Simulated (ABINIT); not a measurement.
```
Cd
1.0
     4.43630    0.00000    0.00000
     0.00000    4.43630    0.00000
     0.00000    0.00000    4.43630
Cd
4
Cartesian
  0.0000 0.0000 0.0000
  2.2181 2.2181 0.0000
  2.2181 0.0000 2.2181
  0.0000 2.2181 2.2181
```

Space group Fm-3m; a structure from a database of computed crystals, not necessarily the ambient phase.

Method: ABINIT Kohn-Sham DFT of a periodic cell, PBE, JTH PAW PBE v2.0 in ABINIT 10.8.3.

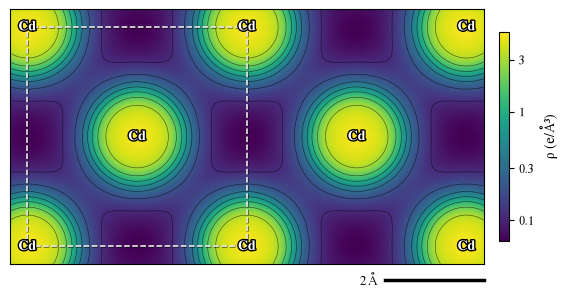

Cd. Valence pseudo-density on the (010) plane of the conventional cell.

### Describe what can be read from this map.

The plane passes through Cd nuclei. Cd–Cd (3.14 Å): ρ is about 0.15 e/Å³ halfway. Between the atoms the lowest density in this plane is 0.06 e/Å³.

The PBE single point behind this needed 18 s on one thread of Arm Neoverse V1. The command was `abinit run.abi > log 2>&1`. The host was shared with other jobs.
